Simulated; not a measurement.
# LiLaO2 (P2_1/c): Li_i (6-fold void), q = −1

Wanted: the geometry of Li_i (6-fold void) at charge −1 in LiLaO2 (P2_1/c), and the states that it brings. We take a cell of 64 host atoms with 1 Li put in.

Method: plane-wave PAW DFT, PBEsol; relaxation and single points of a defect supercell at fixed charge in a uniform background.

### Step 1. The starting structure

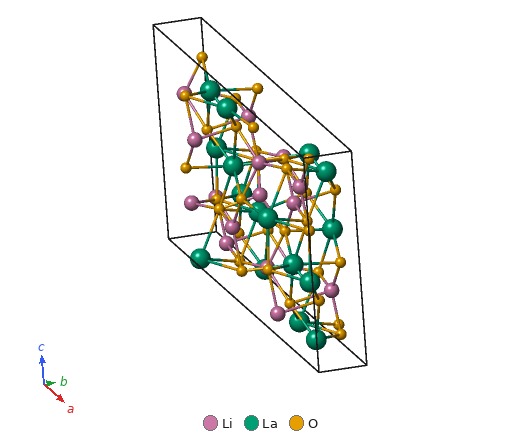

Start, viewed slightly off an axis; lithium pink, lanthanum teal, oxygen orange.

The cell holds 65 atoms: 17 Li, 16 La and 32 O. Its edges and angles: a = 10.981 Å, b = 9.563 Å, c = 10.981 Å, α = 111.2°, β = 111.8°, γ = 111.1°. It derives from LiLaO2 (space group P2_1/c). Nearest the centre at fractional (0.441, 0.634, 0.553): Li65 at 0.00 Å, La17 at 2.03 Å, O61 at 2.05 Å, La30 at 2.05 Å, O52 at 2.07 Å, Li12 at 2.08 Å, O46 at 2.11 Å, Li1 at 2.44 Å. The cell carries charge −1.

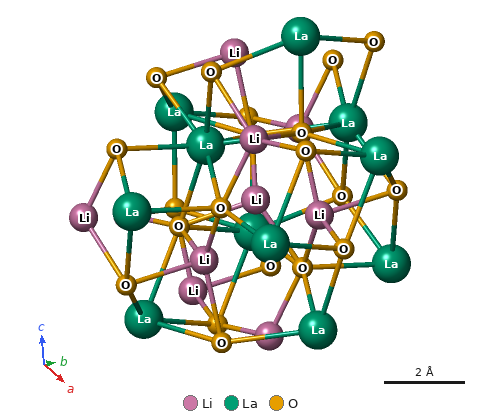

The atoms within 5 Å of the centre.

Screening for the image-charge correction: ε∞ = (4.50, 4.58, 4.51), ε0 = principal values (19.87, 20.07, 24.42), from a response run on this crystal (DFPT, PBEsol) at that run's own cell.

The cell's shortest repeat is 9.6 Å.

The total moment is held at 2 μB.

### Step 2. Relaxation, PBEsol

Each atom starts 0.05 Å or so off its site in a random direction. Forces are taken at one point at (¼, ¼, ¼). The cell holds 1 electron more than the neutral one, with a uniform background that keeps it neutral on the whole. The moment is locked at 2 μB to get this spin state; other moments, where tried, are runs of their own.

qm1_M2.relax/input.yaml

```yaml
crystal:
  lattice:
    - [-7.10172383, 6.15869257, 5.67639954]
    - [4.55785073, -6.15869257, 5.72242795]
    - [7.10172383, 6.15869257, -5.67639954]
  atoms:
    - { symbol: Li, position: [0.33570452, 0.3238903, 0.34722589] }
    - { symbol: Li, position: [0.33570452, 0.8238903, 0.84722589] }
    - { symbol: Li, position: [0.83570452, 0.3238903, 0.84722589] }
    - { symbol: Li, position: [0.83570452, 0.8238903, 0.34722589] }
    - { symbol: Li, position: [0.02333559, 0.4261097, 0.26181421] }
    - { symbol: Li, position: [0.02333559, 0.9261097, 0.76181421] }
    - { symbol: Li, position: [0.52333559, 0.4261097, 0.76181421] }
    - { symbol: Li, position: [0.52333559, 0.9261097, 0.26181421] }
    - { symbol: Li, position: [0.16429548, 0.1761097, 0.65277411] }
    - { symbol: Li, position: [0.16429548, 0.6761097, 0.15277411] }
    - { symbol: Li, position: [0.66429548, 0.1761097, 0.15277411] }
    - { symbol: Li, position: [0.66429548, 0.6761097, 0.65277411] }
    - { symbol: Li, position: [0.47666441, 0.0738903, 0.73818579] }
    - { symbol: Li, position: [0.47666441, 0.5738903, 0.23818579] }
    - { symbol: Li, position: [0.97666441, 0.0738903, 0.23818579] }
    - { symbol: Li, position: [0.97666441, 0.5738903, 0.73818579] }
    - { symbol: La, position: [0.31346854, 0.49787746, 0.61403179] }
    - { symbol: La, position: [0.31346854, 0.99787746, 0.11403179] }
    - { symbol: La, position: [0.81346854, 0.49787746, 0.11403179] }
    - { symbol: La, position: [0.81346854, 0.99787746, 0.61403179] }
    - { symbol: La, position: [0.11615433, 0.25212254, 0.06559107] }
    - { symbol: La, position: [0.11615433, 0.75212254, 0.56559107] }
    - { symbol: La, position: [0.61615433, 0.25212254, 0.56559107] }
    - { symbol: La, position: [0.61615433, 0.75212254, 0.06559107] }
    - { symbol: La, position: [0.18653146, 0.00212254, 0.38596821] }
    - { symbol: La, position: [0.18653146, 0.50212254, 0.88596821] }
    - { symbol: La, position: [0.68653146, 0.00212254, 0.88596821] }
    - { symbol: La, position: [0.68653146, 0.50212254, 0.38596821] }
    - { symbol: La, position: [0.38384567, 0.24787746, 0.93440893] }
    - { symbol: La, position: [0.38384567, 0.74787746, 0.43440893] }
    - { symbol: La, position: [0.88384567, 0.24787746, 0.43440893] }
    - { symbol: La, position: [0.88384567, 0.74787746, 0.93440893] }
    - { symbol: O, position: [0.12729314, 0.05250471, 0.16469353] }
    - { symbol: O, position: [0.12729314, 0.55250471, 0.66469353] }
    - { symbol: O, position: [0.62729314, 0.05250471, 0.66469353] }
    - { symbol: O, position: [0.62729314, 0.55250471, 0.16469353] }
    - { symbol: O, position: [0.11218881, 0.19749529, 0.82478842] }
    - { symbol: O, position: [0.11218881, 0.69749529, 0.32478842] }
    - { symbol: O, position: [0.61218881, 0.19749529, 0.32478842] }
    - { symbol: O, position: [0.61218881, 0.69749529, 0.82478842] }
    - { symbol: O, position: [0.37270686, 0.44749529, 0.83530647] }
    - { symbol: O, position: [0.37270686, 0.94749529, 0.33530647] }
    - { symbol: O, position: [0.87270686, 0.44749529, 0.33530647] }
    - { symbol: O, position: [0.87270686, 0.94749529, 0.83530647] }
    - { symbol: O, position: [0.38781119, 0.30250471, 0.17521158] }
    - { symbol: O, position: [0.38781119, 0.80250471, 0.67521158] }
    - { symbol: O, position: [0.88781119, 0.30250471, 0.67521158] }
    - { symbol: O, position: [0.88781119, 0.80250471, 0.17521158] }
    - { symbol: O, position: [0.08328271, 0.18499896, 0.47130777] }
    - { symbol: O, position: [0.08328271, 0.68499896, 0.97130777] }
    - { symbol: O, position: [0.58328271, 0.18499896, 0.97130777] }
    - { symbol: O, position: [0.58328271, 0.68499896, 0.47130777] }
    - { symbol: O, position: [0.28630881, 0.06500104, 0.64828375] }
    - { symbol: O, position: [0.28630881, 0.56500104, 0.14828375] }
    - { symbol: O, position: [0.78630881, 0.06500104, 0.14828375] }
    - { symbol: O, position: [0.78630881, 0.56500104, 0.64828375] }
    - { symbol: O, position: [0.41671729, 0.31500104, 0.52869223] }
    - { symbol: O, position: [0.41671729, 0.81500104, 0.02869223] }
    - { symbol: O, position: [0.91671729, 0.31500104, 0.02869223] }
    - { symbol: O, position: [0.91671729, 0.81500104, 0.52869223] }
    - { symbol: O, position: [0.21369119, 0.43499896, 0.35171625] }
    - { symbol: O, position: [0.21369119, 0.93499896, 0.85171625] }
    - { symbol: O, position: [0.71369119, 0.43499896, 0.85171625] }
    - { symbol: O, position: [0.71369119, 0.93499896, 0.35171625] }
  supercell: [1, 1, 1]
  defects:
    - { interstitial: { symbol: Li, position: [0.441262, 0.633824, 0.55312] } }
total_charge: -1
basis:
  ecutwfc: 420
  xc_grid: 2
hamiltonian:
  xc: pbesol
kpoints:
  mp_grid: { grid: [1, 1, 1], shift: [0.25, 0.25, 0.25] }
magnetization:
  spin_polarized: true
  initial_magnetization: 2
  spin_locking: { lock_magnetization: hard }
scf:
  occupations: { method: fixed }
  max_iter: 100
output:
  forces: true
  charged_corrections:
    epsilon: [4.5, 4.58, 4.51]
    static_epsilon: [[20.94, 0.0, 1.74], [0.0, 19.87, 0.0], [1.74, 0.0, 23.55]]
relax:
  f_tol: 0.02
  max_steps: 80
  random_displacement: { amplitude: 0.05, seed: 1799 }
checkpoint:
  write: "../qm1_M2.relax.run"
  compress: false
  write_wavefunctions: true
  write_every: 100000
```

Started as:

```sh
$ dft run input.yaml --threads 4 --pin off --max-ram 7536MiB --backend cpu --events-out ev --progress --plain --runs-dir out
```

Numbers of over 12 decimals in the logs are rounded to 6 here.

The program printed:

```text
[... repeated set-up lines and file paths are left out, and long positions are rounded to six places ...]
Engine: dft, aarch64-unknown-linux-gnu
Pseudopotentials: kind: paw
Pseudopotential: Li, paw, valence charge 3, recommended cutoff 420 eV (normal), Li.paw
Pseudopotential: La, paw, valence charge 11, recommended cutoff 420 eV (normal), La.paw
Pseudopotential: O, paw, valence charge 6, recommended cutoff 420 eV (normal), O.paw
Functional definition: PBEsol
  exchange = pbesol_x
  correlation = pbesol_c
Crystal: 65 atoms, lattice volume = 819.245 Å³
Basis set: ecut = 420 eV, 16015 PW (Γ), exchange–correlation on 150×128×150 points (8 copies of the dense FFT grid, shifted against one another)
Bands: 276, of which v1, the nominal top of the filled ones, is band 210 counted from 1 (209 counted from 0)
Symmetry: 1 space group operations
k-points: 1
Non-local potential: Li, projectors of the file, l = 0: 3, l = 1: 2, l = 2: 1
Non-local potential: La, projectors of the file, l = 0: 3, l = 1: 2, l = 2: 2, l = 3: 3
Non-local potential: O, projectors of the file, l = 0: 2, l = 1: 2, l = 2: 1
PAW form: soft (Blöchl's): semilocal exchange-correlation on the pseudo side does not see the compensation charge
PAW frozen core: La, regenerated for the run's functional, and the local potential with it (the file was generated under x = pbe(κ = 0.804, μ = 0.219515), c = pbe(β = 0.066725))
PAW frozen core: O, regenerated for the run's functional, and the local potential with it (the file was generated under x = pbe(κ = 0.804, μ = 0.219515), c = pbe(β = 0.066725))
PAW one-centre angular grid: Li, 110 points (default); XC on 64 Gauss nodes
PAW one-centre angular grid: La, 590 points (default); XC on 64 Gauss nodes
PAW one-centre angular grid: O, 110 points (default); XC on 64 Gauss nodes
Initial density: superposition of atomic densities (chi_scale 0.1, normalization cell, long waves kept (reshape's long-wave potential 0.10 eV rms))
Starting moments: Σ|m| = 2 μB on 65 of 65 sites
Initial wavefunctions: pseudopotential atomic-orbital guess
Functional: x = pbesol(κ = 0.804, μ = 0.123457), c = pbesol(β = 0.046)
SCF iter   1: F=—  HF=-120073.134624 eV  |F-HF|=—  |Δ(HF+E_count)|=         —  Δρ=4.97e-2 (↑4.97e-2 ↓3.74e-2)  dr2=7.88e1  dr2_m=1.24e0  M=2.000 μB ∫|m|=2.104 μB  β_m=0.30  ethr=3.10e-3  ⟨swp⟩=5.0  Hψ=1652  notcnv=0  defer=124
preconditioner: auto → Resta (q_TF=auto, 2.441 Å⁻¹)  ε∞=6.0  [insulator: Δε(μ)=0.076 eV  Ē_g=10.896 eV  n_scr=206 (ndim 8)  ℏωp=24.4 eV  f_vac=0.000  ε∞_Penn≈6.0]
spin=Collinear: Resta preconditioning applied to the charge; magnetization (m = ρ↑ − ρ↓) channel mixes plain (no charge-response kernel on spin).
SCF iter   2: F=—  HF=-120062.479119 eV  |F-HF|=—  |Δ(HF+E_count)|=    1.07e1  Δρ=1.63e-2 (↑1.63e-2 ↓1.48e-2)  dr2=1.11e1  dr2_m=1.13e-1  M=2.000 μB ∫|m|=2.012 μB  β_m=0.33  ethr=3.10e-3  ⟨swp⟩=6.0  Hψ=1027  notcnv=0  defer=120
SCF iter   3: F=—  HF=-120061.605322 eV  |F-HF|=—  |Δ(HF+E_count)|=   8.74e-1  Δρ=1.05e-2 (↑1.05e-2 ↓1.02e-2)  dr2=4.97e0  dr2_m=4.44e-2  M=2.000 μB ∫|m|=2.009 μB  β_m=0.60  ethr=2.65e-3  ⟨swp⟩=3.5  Hψ=607  notcnv=0  defer=126
SCF iter   4: F=—  HF=-120061.265878 eV  |F-HF|=—  |Δ(HF+E_count)|=   3.39e-1  Δρ=6.15e-3 (↑6.15e-3 ↓4.75e-3)  dr2=1.15e0  dr2_m=2.80e-2  M=2.000 μB ∫|m|=2.051 μB  β_m=0.57  ethr=1.18e-3  ⟨swp⟩=4.0  Hψ=834  notcnv=0  defer=128
SCF iter   5: F=—  HF=-120061.154419 eV  |F-HF|=—  |Δ(HF+E_count)|=   1.11e-1  Δρ=1.83e-3 (↑1.83e-3 ↓1.56e-3)  dr2=1.58e-1  dr2_m=2.45e-3  M=2.000 μB ∫|m|=2.068 μB  β_m=0.63  ethr=2.74e-4  ⟨swp⟩=4.5  Hψ=731  notcnv=0  defer=128
SCF iter   6: F=—  HF=-120061.160751 eV  |F-HF|=—  |Δ(HF+E_count)|=   6.33e-3  Δρ=9.06e-4 (↑9.06e-4 ↓6.82e-4)  dr2=3.47e-2  dr2_m=7.39e-4  M=2.000 μB ∫|m|=2.096 μB  β_m=0.72  ethr=3.75e-5  ⟨swp⟩=5.0  Hψ=742  notcnv=0  defer=128
SCF iter   7: F=—  HF=-120061.165576 eV  |F-HF|=—  |Δ(HF+E_count)|=   4.83e-3  Δρ=6.99e-4 (↑6.99e-4 ↓3.83e-4)  dr2=1.52e-2  dr2_m=5.64e-4  M=2.000 μB ∫|m|=2.112 μB  β_m=0.70  ethr=8.26e-6  ⟨swp⟩=4.0  Hψ=790  notcnv=0  defer=128
SCF iter   8: F=—  HF=-120061.165197 eV  |F-HF|=—  |Δ(HF+E_count)|=   3.80e-4  Δρ=2.02e-4 (↑2.02e-4 ↓1.82e-4)  dr2=1.36e-3  dr2_m=1.47e-5  M=2.000 μB ∫|m|=2.113 μB  β_m=0.72  ethr=3.63e-6  ⟨swp⟩=3.5  Hψ=638  notcnv=0  defer=128
SCF iter   9: F=—  HF=-120061.165286 eV  |F-HF|=—  |Δ(HF+E_count)|=   8.93e-5  Δρ=8.92e-5 (↑8.92e-5 ↓7.14e-5)  dr2=2.37e-4  dr2_m=7.10e-6  M=2.000 μB ∫|m|=2.114 μB  β_m=0.73  ethr=3.23e-7  ⟨swp⟩=2.5  Hψ=784  notcnv=0  defer=128
SCF iter  10: F=—  HF=-120061.165303 eV  |F-HF|=—  |Δ(HF+E_count)|=   1.71e-5  Δρ=3.68e-5 (↑3.68e-5 ↓3.41e-5)  dr2=4.63e-5  dr2_m=1.23e-6  M=2.000 μB ∫|m|=2.115 μB  β_m=0.77  ethr=5.64e-8  ⟨swp⟩=2.5  Hψ=819  notcnv=0  defer=128
SCF iter  11: F=—  HF=-120061.165309 eV  |F-HF|=—  |Δ(HF+E_count)|=   5.67e-6  Δρ=2.37e-5 (↑2.37e-5 ↓1.99e-5)  dr2=1.48e-5  dr2_m=2.45e-7  M=2.000 μB ∫|m|=2.114 μB  β_m=0.74  ethr=2.38e-9  ⟨swp⟩=5.0  Hψ=1539  notcnv=0
SCF iter  12: F=—  HF=-120061.165308 eV  |F-HF|=—  |Δ(HF+E_count)|=   9.56e-7  Δρ=8.10e-6 (↑8.10e-6 ↓6.46e-6)  dr2=2.49e-6  dr2_m=5.99e-8  M=2.000 μB ∫|m|=2.114 μB  β_m=0.80  ethr=2.38e-9  ⟨swp⟩=4.5  Hψ=1476  notcnv=0
[...]
relax step  14: F+E_penalty+E_count = -120065.74759387 eV  Δ(F+E_penalty+E_count) = +1.167e-2 eV  max|allowed force component| = 2.338e-1 eV/Å  Δτ_max = 0.1733 Å  (7 SCF iters, dr2 threshold 5.69e-5 eV, rejected (line search))
relax step  15: F+E_penalty+E_count = -120065.82390204 eV  Δ(F+E_penalty+E_count) = -6.464e-2 eV  max|allowed force component| = 1.099e-1 eV/Å  Δτ_max = 0.0850 Å  (10 SCF iters, accepted)
relax step  16: F+E_penalty+E_count = -120065.50077998 eV  Δ(F+E_penalty+E_count) = +3.231e-1 eV  max|allowed force component| = 8.148e-1 eV/Å  Δτ_max = 0.1000 Å  (9 SCF iters, dr2 threshold 1.63e-6 eV, rejected (line search))
relax step  17: F+E_penalty+E_count = -120065.83156948 eV  Δ(F+E_penalty+E_count) = -7.667e-3 eV  max|allowed force component| = 5.247e-2 eV/Å  Δτ_max = 0.0338 Å  (11 SCF iters, accepted)
relax step  18: F+E_penalty+E_count = -120065.82160821 eV  Δ(F+E_penalty+E_count) = +9.961e-3 eV  max|allowed force component| = 1.326e-1 eV/Å  Δτ_max = 0.0316 Å  (9 SCF iters, rejected (line search))
[...]
relax step  19: F+E_penalty+E_count = -120065.83474460 eV  Δ(F+E_penalty+E_count) = -3.175e-3 eV  max|allowed force component| = 1.676e-2 eV/Å  Δτ_max = 0.0108 Å  (8 SCF iters, accepted)
NSCF: frozen V_eff on 1 k-points
the band table was solved once a step of the walk had ended and its energy, with any forces and stress, was formed, with the checks that follow a solve (2833 applications of the Hamiltonian). They found nothing against the state; [...]
SCF converged after 8 iterations
Stability checked in part: among states of this total moment the steps that led to this state did not find it unstable. No probe was made; neither looks for a lower state of another moment (fixed_total_moment; see scf.lower_state_search)
Magnetization: 2.0000 μB (211.0000 up, 209.0000 down)
Absolute magnetization: 2.1094 μB (∫|ρ↑−ρ↓|, with the PAW one-centre terms)
Spin contamination: 0.0045 ħ² per cell (⟨S²⟩ above its minimum at these occupations)
Per-site moments (μB) at R_I (Å): [(0.00065191, 0.775159), (0.00133828, 0.795076), (0.0002025, 0.780982), [... 62 left out ...]
Free energy (F): -120065.834745 eV
Harris-Foulkes:  -120065.834745 eV  (|F-HF|=1.83e-9)
Internal energy: -120065.834745 eV  (E = F + TS)
E sigma→0 (E₀):  -120065.834745 eV
Fermi energy:    12.359118 (↑ 12.359118, ↓ 8.597023) eV
--- Per-component energies (eV) ---
  E_band       = -1287.463654
  E_kinetic    = 9124.310498
  E_local      = -16135.675458  (includes V_loc(G=0)·N_el)
  E_nonlocal   = 2558.232002
  E_hartree    = 5610.109406
  E_xc         = -4784.300784
  E_vxc        = -5659.570107  (∫ρ·V_xc dr)
  E_paw        = -90479.586083  (= ΣΔE_a)
  E_vpaw       = -2395.056930  (= ΣTr[D̂ρ^β])
  E_aug_tail   = 0.077671  (compensation charges beyond the density's cutoff)
  E_ewald      = -25962.843361
  E_core_change = 3.841364  (= ΣΔE_core)
  E_smearing   = -0.000000  (= −TS)
  E_closure    = 0.000000  (closes the sum)
  E_deformation_potential = -20.822487  (in the stress; not in F)
  Σ components = -120065.834745   (vs F -120065.834745, Δ=0.00e0)
--- Forces (eV/Å), atoms counted from 1 ---
  atom   1  Li    -0.00126624    -0.00490816     0.00407880
  atom   2  Li    -0.00268245     0.00661766    -0.00108122
  [... 9 atoms left out ...]
  atom  12  Li     0.00144537     0.00262328     0.00018771
  [... 4 atoms left out ...]
  atom  17  La     0.01676309     0.00598073    -0.00001137
  [... 12 atoms left out ...]
  atom  30  La     0.00302227    -0.00203046    -0.01199585
  [... 9 atoms left out ...]
  atom  40  O     -0.00731024    -0.00239503    -0.00408323
  [... 5 atoms left out ...]
  atom  46  O      0.00483193    -0.00175891     0.00389627
  [... 5 atoms left out ...]
  atom  52  O     -0.00036007    -0.00398596    -0.00180722
  [... 4 atoms left out ...]
  atom  57  O     -0.00129463     0.00650621    -0.00165860
  [... 3 atoms left out ...]
  atom  61  O     -0.00091970     0.00150261    -0.00065948
  [... 3 atoms left out ...]
  atom  65  Li    -0.00193823     0.00026790     0.00529818
  max |Σ_I F_I| component: 1.43e-5 eV/Å
--- Charged-cell corrections in eV (Makov–Payne, q = -1.000 e, ε = [[20.940, 0.000, 1.740], [0.000, 19.870, 0.000], [1.740, 0.000, 23.550]]) ---
  F (periodic)     = -120065.834745  (uncorrected; the corrections below are reported, never added to it)
  E_corr1          = +0.103348  (monopole, q²α_M/2ε̄L, of the cell on which ε is isotropic)
  F Makov-Payne    = -120065.731396  (F + E_corr1; no measured alignment; for a localised charge, not one spread in a band: unchecked)
  no potential alignment in this run, which stands beside a crystal: run the host's input off dft write-host-input, and read the two finished runs by dft place-levels (neither reads a slab, a wire or a sheet, whose cell leaves a vacuum)
--- Band table (eV) ---
  k-point 0 ↑: bands = ["-34.0536", "-34.0175", "-33.9366", "-33.9161", [... 268 left out ...] "14.1697", "14.1747", "14.1880", "14.1952"]
  k-point 0 ↓: bands = ["-34.0280", "-34.0158", "-33.9363", "-33.9099", [... 268 left out ...] "14.1933", "14.1985", "14.2071", "14.2183"]
--- Relaxed structure (19 steps of the walk, 16 accepted, 0 SCFs on fresh bases) ---
  F+E_penalty+E_count = -120065.83474460 eV   max|allowed force component| = 1.676e-2 eV/Å
  atoms:
    - { symbol: Li, position: [0.317730, 0.306291, 0.339498] }
    - { symbol: Li, position: [0.334003, 0.829397, 0.845991] }
    [... 9 atoms left out ...]
    - { symbol: Li, position: [0.790845, 0.755548, 0.651618] }
    [... 4 atoms left out ...]
    - { symbol: La, position: [0.298102, 0.496427, 0.610455] }
    [... 12 atoms left out ...]
    - { symbol: La, position: [0.380177, 0.744075, 0.434341] }
    [... 9 atoms left out ...]
    - { symbol: O, position: [0.604028, 0.693219, 0.819761] }
    [... 5 atoms left out ...]
    - { symbol: O, position: [0.382021, 0.802536, 0.673641] }
    [... 5 atoms left out ...]
    - { symbol: O, position: [0.585910, 0.683241, 0.487567] }
    [... 4 atoms left out ...]
    - { symbol: O, position: [0.413977, 0.321717, 0.529788] }
    [... 3 atoms left out ...]
    - { symbol: O, position: [0.212802, 0.431251, 0.346166] }
    [... 3 atoms left out ...]
    - { symbol: Li, position: [0.577410, 0.566066, 0.612838] }
```

Wall time 6.9 min (4 threads of Arm Neoverse V2, shared host); peak memory 2.6 GiB.

The steps of the relaxation:

| step | energy less that of the first step (eV) | largest force component (eV/Å) |
| --- | --- | --- |
| 1 | 0.0000 | 5.2245 |
| 2 | -2.0903 | 1.8173 |
| 3 | -2.8668 | 0.5641 |
| 4 | -3.2409 | 0.4523 |
| 5 | -3.4412 | 0.3701 |
| 6 | -3.6332 | 0.4093 |
| 7 | -3.8022 | 0.3226 |
| 8 | -3.9113 | 0.1700 |
| 9 | -3.9690 | 0.3417 |
| 10 | -4.0507 | 0.4480 |
| 11 | -4.2224 | 0.4242 |
| 12 | -4.4346 | 0.3756 |
| 13 | -4.5940 | 0.2993 |
| 14 | -4.5823 | 0.2338 |
| 15 | -4.6586 | 0.1099 |
| 16 | -4.3355 | 0.8148 |
| 17 | -4.6663 | 0.0525 |
| 18 | -4.6563 | 0.1326 |
| 19 | -4.6694 | 0.0168 |

Relaxation steps 14, 16, 18 were tried and not accepted.

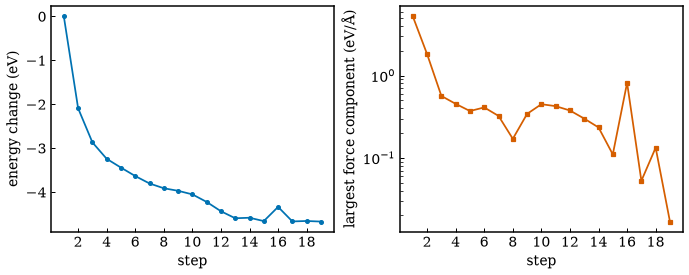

Energy and largest force along the relaxation.

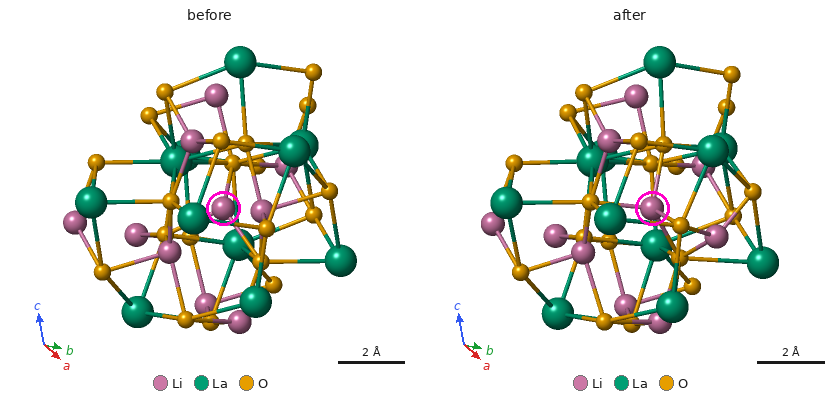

Before and after: the atoms that start within 5 Å of the centre. Li65, which moves most, is ringed if it is among them.

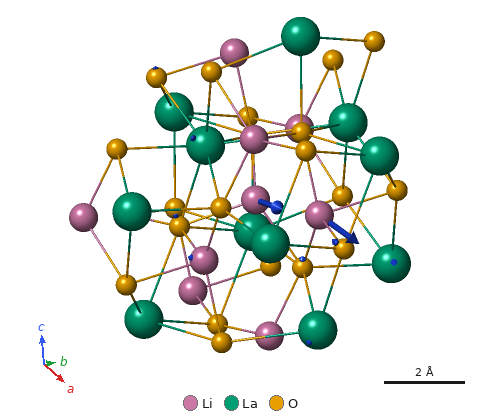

Displacements in the relaxation from the typed sites near the centre, scaled, the mean shift taken out; the longest in the cell stands for 1.83 Å.

The atoms that moved most (Å, from the sites as typed, ahead of the random displacement, the mean shift of all atoms taken out):

| atom | dx | dy | dz | length |
| --- | --- | --- | --- | --- |
| Li65 | -0.847 | 1.621 | 0.043 | 1.829 |
| Li12 | -0.540 | 0.280 | 1.177 | 1.325 |
| O60 | 0.270 | 0.056 | -0.255 | 0.376 |
| Li6 | 0.105 | -0.004 | 0.299 | 0.317 |
| O56 | 0.140 | -0.099 | -0.186 | 0.253 |
| O52 | 0.094 | 0.124 | -0.090 | 0.180 |
| Li1 | -0.003 | -0.053 | -0.162 | 0.170 |
| O43 | -0.142 | -0.087 | -0.034 | 0.170 |

The largest force component ends at 0.0168 eV/Å, within the tolerance of 0.02 eV/Å. The energy fell by 4.67 eV, counted from the randomly displaced start.

Neighbours of Li65 at the end:

| atom | distance (Å) |
| --- | --- |
| O57 | 1.932 |
| O56 | 1.962 |
| O40 | 1.994 |
| O52 | 2.072 |
| Li12 | 2.145 |
| Li1 | 2.541 |
| Li7 | 2.601 |
| La17 | 2.882 |

(Continued in part 2 of 2.)

[Logs are printed without paths, hosts, clocks, repeated set-up lines and the standing remarks that a program may print on its own settings, such as how far it seeks lower states.]

[Hosts, paths, dates, database ids (printed as entryN), source tags and the programs' standing remarks are cut or masked in the printed files.]

[A defect's name tells the site on which it was built; relaxed atoms can leave that site.]

[For some hosts the program warned that the k-mesh of the response run may be too coarse for force constants and the static dielectric constant; such warnings are not shown here.]
